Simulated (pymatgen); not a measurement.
# ZnWO₄: neutron powder diffraction

ZnWO₄ is monoclinic, space group P2/c (No. 13). What is shown is a simulation from the crystal structure: neutrons of 2.52 Å, from 5° to 90°, kinematic theory, the atoms at rest. Lines under 0.5 % of the strongest are left out.

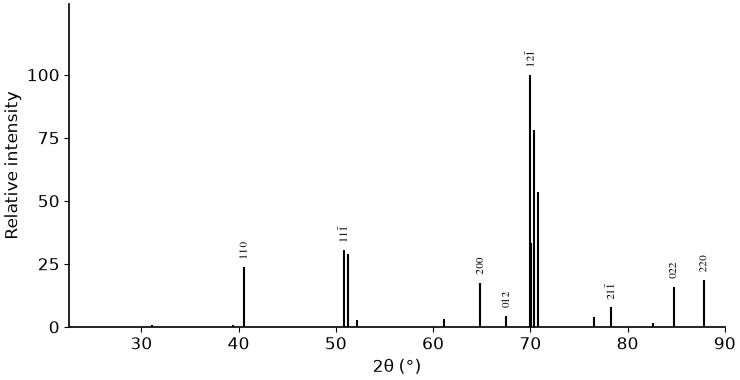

**Which spacing of lattice planes gives the strongest line?** d = λ / (2 sin θ) = 2.5200 / (2 × sin 35.005°) = 2.196 Å; the planes are (121̄).

**Where would the line at 70.79° stand with neutrons of 1.8 Å?** The spacing stays at 2.175 Å, so sin θ = 1.8 / (2 × 2.175) = 0.4136 and 2θ = 48.9°.

Cost of the run (pymatgen, neutron powder pattern, ZnWO4): 2.8 s of wall time on 1 thread of Arm Neoverse N1, shared host.
